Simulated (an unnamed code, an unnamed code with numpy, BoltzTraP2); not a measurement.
## KLuS2: Seebeck coefficient, 900 K against p-type doping, fitted and tested on a withheld row

System: KLuS2, 1 K, 1 Lu and 2 S in the cell, space group R-3m. Cell as run: a = 7.639, b = 7.639, c = 7.639 Å, angles 30.0, 30.0, 30.0°, 4 atoms. From the study “Carriers in KLuS2”.

Method: DFT PBEsol, scalar-relativistic, plane waves, PAW (unnamed code). Settings shared by all rows: cutoff 420 eV, Gaussian occupations. Semilocal functionals usually give gaps that are too small, and light masses that are too light along with them. Spin–orbit coupling is left out, which can shift and split bands of the heavier elements. The cell is held at the given size, where this functional leaves a pressure of -1.3 GPa; gaps, masses and elastic constants belong to that cell.

Boltzmann transport in rigid bands with a constant relaxation time, without phonon drag. Mean of the diagonal.

The table, with one value held back:

```tsv
p-type doping (cm⁻³)	Seebeck coefficient, 900 K (μV/K)
1.000e17	915.6
1.000e18	717.3
3.000e18	622.7
1.000e19	519.4
3.000e19	425.8
1.000e20	?
3.000e20	241.1
1.000e21	163.1
```

Fit the rows given and predict the Seebeck coefficient, 900 K at p-type doping = 1.000e20 cm⁻³.

**Law.** For a non-degenerate semiconductor the Seebeck coefficient moves by (k/e) ln 10 = 198 μV/K for each decade of carriers, a straight line in log10 n. Only rows with |S| over 200 μV/K (a picked bound, near the onset of degeneracy) and past any maximum of |S| are used. In symbols, S = c0 + c1 log10 n, with Seebeck coefficient, 900 K in μV/K.

**Fit.** Least squares on 6 rows: the means are 18.7385 for log10 n and 573.65 for the value; the sums about the means are Sxx = 7.27229 and Sxy = -1414.9. So c1 = Sxy/Sxx = -194.561 and c0 = 573.65 − c1 × 18.7385 = 4219.43.

```tsv
p-type doping (cm⁻³)	log10 n	computed	fit	computed − fit
1.000e17	17	915.6	911.89	3.71
1.000e18	18	717.3	717.33	-0.03
3.000e18	18.477	622.7	624.53	-1.83
1.000e19	19	519.4	522.77	-3.37
3.000e19	19.477	425.8	429.97	-4.17
3.000e20	20.477	241.1	235.40	5.70
```

The slope is -195 μV/K a decade, 98 % of the non-degenerate 198.

**Prediction.** At p-type doping = 1.000e20 cm⁻³, log10 n = 20, so the law predicts 328.21 μV/K. The computed value is 325.8 μV/K, 2.41 below the prediction (0.7 % of it). The row lies between fitted rows, so this is an interpolation. The miss is smaller than the rms residual of the fit, 3.61.

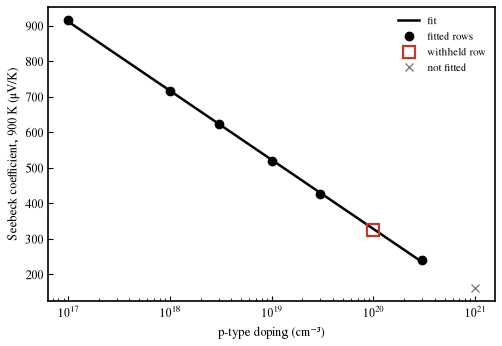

The rows, the fitted law and the withheld row.

Wall times in the study that this comes from, which may hold more runs than are used here (unnamed code, PBEsol, KLuS2, 4 atoms, cutoff 420 eV), all on 2 threads of Intel Xeon Platinum 8488C (Sapphire Rapids), shared host:

| run | k-mesh | dense mesh | wall time |
| --- | --- | --- | --- |
| SCF | 6×6×6 | – | 3.7 s |
| relaxation of atoms | 9×9×9 | – | 21 s |
| SCF | 9×9×9 | – | 36 s |
| SCF, dense-mesh levels and bands, from a saved state | 9×9×9 | 18×18×18 | 26 s |
| SCF and states at listed k-points, from a saved state | 9×9×9 | – | 7.6 s |

[Launcher and loader lines and one remark on files are left out of these logs.]

[Logs are printed without paths, hosts, clocks, repeated set-up lines and the standing remarks that a program may print on its own settings, such as how far it seeks lower states.]

[Hosts, paths, dates, database ids (printed as entryN), source tags and the programs' standing remarks are cut or masked in the printed files.]
